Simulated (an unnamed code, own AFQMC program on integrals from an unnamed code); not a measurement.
# SiH2O (triplet): quantum Monte Carlo beside coupled cluster at distance O1–H3 along a hydrogen transfer = 1.105 Å, cc-pVTZ, part 2 of 2

unnamed code, Gaussian basis, and an in-house AFQMC program on its integrals; all values are calculated; cc-pVTZ, frozen cores. The steps go on from the part before.

## Step 9: CCSDT(Q) on UHF

Input file in.yaml:

```yaml
crystal:
  periodic: [false, false, false]
  atoms:
    - {symbol: O, position_ang: [-0.898923, -0.231644, 0.000000]}
    - {symbol: H, position_ang: [-1.148232, 0.694932, 0.000000]}
    - {symbol: H, position_ang: [0.206077, -0.231644, 0.000000]}
    - {symbol: Si, position_ang: [1.841077, -0.231644, 0.000000]}
basis:
  gaussian: {orbitals: cc-pVTZ}
magnetization: {spin_polarized: true, initial_magnetization: 2}
correlation: {method: ccsdt_q, electrons: outside_noble_gas}
```

The run is started by

```
dft run in.yaml --threads 1 --pin off --events-out ev --progress --plain --max-ram 16896MiB --backend cuda --devices 0, --max-vram 18GiB
```

Standard output, cut to the lines that bear on the results:

```text
Functional definition: HF
  name "HF"
  cite "Fock, Z. Phys. 61, 126 (1930) doi:10.1007/BF01340294"
  parent pbe
[...]
1122 factors; integrals over basis functions are off by at most 2.5e-7 eV
[...]
mean field -9928.18066633 eV, -364.8539099249 hartree, gradient 8.5e-6 eV, S^2 2.028751; 23 other end points of the search recorded, 0 dependent functions left out
determinant -9928.18066633 eV, -364.8539099249 hartree, with singles and doubles -9938.01909441 eV, -365.2154654882 hartree
determinant -9928.12291338 eV, -364.8517875433 hartree, with singles and doubles -9937.94759514 eV, -365.2128379384 hartree
determinant -9928.02411791 eV, -364.8481568767 hartree, with singles and doubles -9937.86845428 eV, -365.2099295657 hartree
determinant -9927.99400739 eV, -364.8470503356 hartree, with singles and doubles -9937.86303525 eV, -365.2097304200 hartree
[...]
determinant -9928.12291338 eV, -364.8517875433 hartree, with singles and doubles -9937.86532651 eV, -365.2098146221 hartree
determinant -9928.02411791 eV, -364.8481568767 hartree, with singles and doubles -9937.79733080 eV, -365.2073158258 hartree
determinant -9927.99400739 eV, -364.8470503356 hartree, with singles and doubles -9937.77703635 eV, -365.2065700185 hartree
6 core orbitals not correlated: weight in the atoms' cores, before any rotation towards them, 1.000 or more for the frozen orbitals, at most 0.000 for the correlated occupied ones
reference -9928.18066633 eV, -364.8539099249 hartree; 7, 5 occupied and 79, 81 virtual orbitals, 1122 factors
second order -9.17347405 eV of doubles, -0.00000000 eV of singles
cycle   1  -9.39257752 eV  change   -2.2e-1 eV  update   9.3e-2
[...]
cycle  21  -10.14705447 eV  change   -4.1e-7 eV  update   1.0e-6
perturbative correction -0.02193025 eV, -0.0008059220 hartree
Total energy: -9938.34965105 eV, -365.2276132209 hartree
```

Run time: 56 s. Hardware: 1 × NVIDIA H100 80GB HBM3 with 1 thread of AMD EPYC 7R13 (Zen 3), shared host; peak host memory 1.8 GiB.

From the report: ⟨S²⟩ of the determinant 2.029 (pure triplet: 2.00); correlation -10.1690 eV; T1 0.019; largest double amplitude 0.06.

## Step 10: CCSD(T) on UHF

in.yaml, as its differences from that of step 9:

```diff
@@ -8,4 +8,4 @@
 basis:
-  gaussian: {orbitals: cc-pVTZ}
+  gaussian: {orbitals: def2-TZVPP}
 magnetization: {spin_polarized: true, initial_magnetization: 2}
-correlation: {method: ccsdt_q, electrons: outside_noble_gas}
+correlation: {method: ccsd_t, electrons: outside_noble_gas}
```

Same command.

Standard output, cut to the lines that bear on the results:

```text
Functional definition: HF
  name "HF"
  cite "Fock, Z. Phys. 61, 126 (1930) doi:10.1007/BF01340294"
  parent pbe
[...]
611 factors; integrals over basis functions are off by at most 1.1e-3 eV
[...]
mean field -9928.17119134 eV, -364.8535617256 hartree, gradient 2.7e-6 eV, S^2 2.028955; 23 other end points of the search recorded, 0 dependent functions left out
determinant -9928.17119134 eV, -364.8535617256 hartree, with singles and doubles -9938.00344727 eV, -365.2148904665 hartree
determinant -9928.11343991 eV, -364.8514393999 hartree, with singles and doubles -9937.93129803 eV, -365.2122390307 hartree
determinant -9927.99788091 eV, -364.8471926849 hartree, with singles and doubles -9937.82699537 eV, -365.2084059788 hartree
determinant -9927.97050765 eV, -364.8461867361 hartree, with singles and doubles -9937.82859065 eV, -365.2084646042 hartree
[...]
determinant -9928.17119134 eV, -364.8535617256 hartree, with singles and doubles -9937.92043297 eV, -365.2118397472 hartree
determinant -9928.11343991 eV, -364.8514393999 hartree, with singles and doubles -9937.85010390 eV, -365.2092552017 hartree
determinant -9927.99788091 eV, -364.8471926849 hartree, with singles and doubles -9937.76618163 eV, -365.2061711152 hartree
determinant -9927.97050765 eV, -364.8461867361 hartree, with singles and doubles -9937.73936282 eV, -365.2051855419 hartree
6 core orbitals not correlated: weight in the atoms' cores, before any rotation towards them, 1.000 or more for the frozen orbitals, at most 0.000 for the correlated occupied ones
reference -9928.17119134 eV, -364.8535617256 hartree; 7, 5 occupied and 88, 90 virtual orbitals, 611 factors
second order -9.16668645 eV of doubles, -0.00000000 eV of singles
cycle   1  -9.74924208 eV  change   -4.5e-7 eV  update   3.5e-6
perturbative correction -0.36762519 eV, -0.0135099764 hartree
Total energy: -9938.28805860 eV, -365.2253497401 hartree
```

Wall time 40 s (1 × NVIDIA H100 80GB HBM3 with 1 thread of AMD EPYC 7R13 (Zen 3), shared host); peak host memory 1.8 GiB.

From the report: ⟨S²⟩ of the determinant 2.029 (pure triplet: 2.00); correlation -10.1169 eV; T1 0.017; largest double amplitude 0.05.

## Step 11: CCSD(T) on UHF

in.yaml, as its differences from that of step 10:

```diff
@@ -8,3 +8,3 @@
 basis:
-  gaussian: {orbitals: def2-TZVPP}
+  gaussian: {orbitals: "def2-QZVPP.json"}
 magnetization: {spin_polarized: true, initial_magnetization: 2}
```

Same command.

Standard output, cut to the lines that bear on the results:

```text
Functional definition: HF
  name "HF"
  cite "Fock, Z. Phys. 61, 126 (1930) doi:10.1007/BF01340294"
  parent pbe
[...]
1132 factors; integrals over basis functions are off by at most 1.2e-3 eV
[...]
mean field -9928.50736709 eV, -364.8659159566 hartree, gradient 4.8e-6 eV, S^2 2.029443; 24 other end points of the search recorded, 0 dependent functions left out
determinant -9928.50736709 eV, -364.8659159566 hartree, with singles and doubles -9939.04845197 eV, -365.2532936809 hartree
determinant -9928.44981673 eV, -364.8638010197 hartree, with singles and doubles -9938.97729864 eV, -365.2506788443 hartree
determinant -9928.31800974 eV, -364.8589572024 hartree, with singles and doubles -9938.83240307 eV, -365.2453540304 hartree
determinant -9928.29147034 eV, -364.8579818972 hartree, with singles and doubles -9938.84430775 eV, -365.2457915192 hartree
[...]
determinant -9928.50736709 eV, -364.8659159566 hartree, with singles and doubles -9938.84660174 eV, -365.2458758217 hartree
determinant -9928.44981673 eV, -364.8638010197 hartree, with singles and doubles -9938.77695110 eV, -365.2433162081 hartree
determinant -9928.31800974 eV, -364.8589572024 hartree, with singles and doubles -9938.62868554 eV, -365.2378675490 hartree
determinant -9928.29147034 eV, -364.8579818972 hartree, with singles and doubles -9938.63139020 eV, -365.2379669436 hartree
6 core orbitals not correlated: weight in the atoms' cores, before any rotation towards them, 1.000 or more for the frozen orbitals, at most 0.000 for the correlated occupied ones
reference -9928.50736709 eV, -364.8659159566 hartree; 7, 5 occupied and 174, 176 virtual orbitals, 1132 factors
second order -9.88991659 eV of doubles, -0.00000000 eV of singles
cycle   1  -10.33923668 eV  change   -2.0e-6 eV  update   4.2e-6
perturbative correction -0.42628751 eV, -0.0156657772 hartree
Total energy: -9939.27289128 eV, -365.2615416735 hartree
```

Run time: 60 s. Hardware: 1 × NVIDIA H100 80GB HBM3 with 1 thread of AMD EPYC 7R13 (Zen 3), shared host; peak host memory 1.8 GiB.

From the report: ⟨S²⟩ of the determinant 2.029 (pure triplet: 2.00); correlation -10.7655 eV; T1 0.018; largest double amplitude 0.05.

## Step 12: Phaseless AFQMC, CISD trial on UHF

It reads the integrals that the CCSD(T) run on this determinant wrote.

The run is started by

```
afqmc ham --method phaseless --trial cisd --walkers 1600 --populations 20 --least-time 60 --time-step 0.005 --steps-per-block 50 --equilibration-blocks 28 --max-blocks 4000 --target-error 0.00021 --factor-cut 1e-05 --start spin_pure --seed 9371 --release-times 0.24,0.51,0.99,1.62,2.4 --release-step 0.03 --release-every 3 --taylor-order 6
```

Standard output:

```text
orbitals 86  electrons 7 5  factors 541 of 550
reference energy -364.85390900 Eh
CCSD correlation -0.35849099 Eh in 13 cycles, weight of the determinant in the CISD state 0.8684
energy of the start -365.210806 Eh
 block  time / (1/Eh)  mean weight  energy / Eh
     1     0.250  1.0000  -365.209545
     2     0.500  0.9994  -365.214772
     3     0.750  0.9998  -365.217723
     4     1.000  0.9994  -365.221308
     5     1.250  0.9999  -365.221751
     6     1.500  1.0005  -365.225343
     7     1.750  1.0001  -365.223152
     8     2.000  0.9995  -365.223899
     9     2.250  1.0000  -365.225180
    10     2.500  0.9994  -365.225410
    13     3.250  0.9999  -365.233761
    16     4.000  1.0001  -365.225272
    19     4.750  0.9998  -365.226843
    22     5.500  0.9996  -365.226801
    25     6.250  0.9992  -365.231996
    28     7.000  1.0013  -365.228186
    31     7.750  1.0004  -365.228798
    34     8.500  0.9993  -365.226664
    37     9.250  1.0003  -365.227917
    40    10.000  0.9997  -365.229192
    43    10.750  1.0009  -365.231791
    46    11.500  1.0002  -365.226805
    49    12.250  1.0008  -365.226681
    52    13.000  1.0009  -365.228288
    55    13.750  1.0000  -365.226919
    58    14.500  1.0002  -365.226185
    61    15.250  1.0006  -365.228414
    64    16.000  1.0000  -365.228173
    67    16.750  1.0001  -365.228401
    70    17.500  1.0007  -365.227355
    73    18.250  1.0009  -365.227767
    76    19.000  0.9998  -365.225807
    79    19.750  0.9997  -365.226296
    82    20.500  0.9999  -365.226585
    85    21.250  1.0004  -365.228259
    88    22.000  0.9989  -365.227231
    91    22.750  1.0002  -365.228217
    94    23.500  0.9996  -365.224819
    97    24.250  1.0006  -365.228809
   100    25.000  1.0001  -365.226462
   103    25.750  1.0002  -365.225527
   106    26.500  0.9991  -365.227879
   109    27.250  0.9999  -365.227099
   112    28.000  0.9998  -365.224906
   115    28.750  1.0000  -365.223778
   118    29.500  0.9995  -365.225606
   121    30.250  0.9996  -365.226059
   124    31.000  0.9998  -365.228217
   127    31.750  0.9995  -365.225039
   130    32.500  1.0009  -365.225089
   133    33.250  1.0002  -365.227168
error from the spread of 20 populations
released: time / (1/Eh)  energy / Eh  error  mean overlap
  0.24  -365.227175  0.000139  0.9958
  0.51  -365.227407  0.000232  0.9914
  0.99  -365.227377  0.000239  0.9824
  1.62  -365.227462  0.000356  0.9722
  2.40  -365.227838  0.000448  0.9510
energy -365.226701 +/- 0.000206 Eh
```

Energy -9938.3248 ± 0.0056 eV. Caveats: constraint bias not in the error.

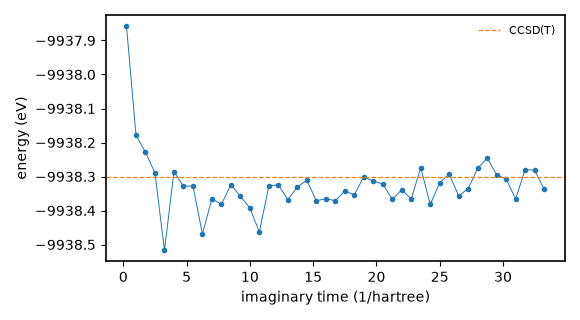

Block energies along the walk.

## Step 13: All levels side by side

On the UHF determinant, counted from CCSDT(Q) (a yardstick, not exact):

```
                                                level  energy (eV)  from CCSDT(Q) (kcal/mol)  statistical error (kcal/mol)
                                                   HF   -9928.1806                   +234.50                                       
                                                  MP2   -9937.3541                    +22.96                                       
                                                 CCSD   -9937.9357                     +9.55                                       
                                              CCSD(T)   -9938.3019                     +1.10                                       
                                             CCSDT(Q)   -9938.3497                      0.00                                       
Phaseless AFQMC, CISD trial, step 0.005, 1600 walkers   -9938.3248                     +0.57                          0.13
```

The functionals' totals stand on their own zeros and serve differences with other points: PBE -9947.874 eV; r2SCAN -9952.206 eV; PBE0 -9948.421 eV; B3LYP -9954.618 eV; wB97M-V -9952.529 eV; B2PLYP -9949.332 eV.

## Step 14: What came out

What follows sums up all 2 parts.

| quantity | value |
| --- | --- |
| CCSD(T) on UHF from CCSDT(Q) | +1.10 kcal/mol |
| Phaseless AFQMC, CISD trial on UHF from CCSDT(Q) | +0.57 ± 0.13 kcal/mol |

What this shows: On UHF the phaseless walk with the CISD trial lies +0.57 kcal/mol from CCSDT(Q), 4 times its error bar. Error bars are statistical and leave out the constraint, the time step and what remains of the start.
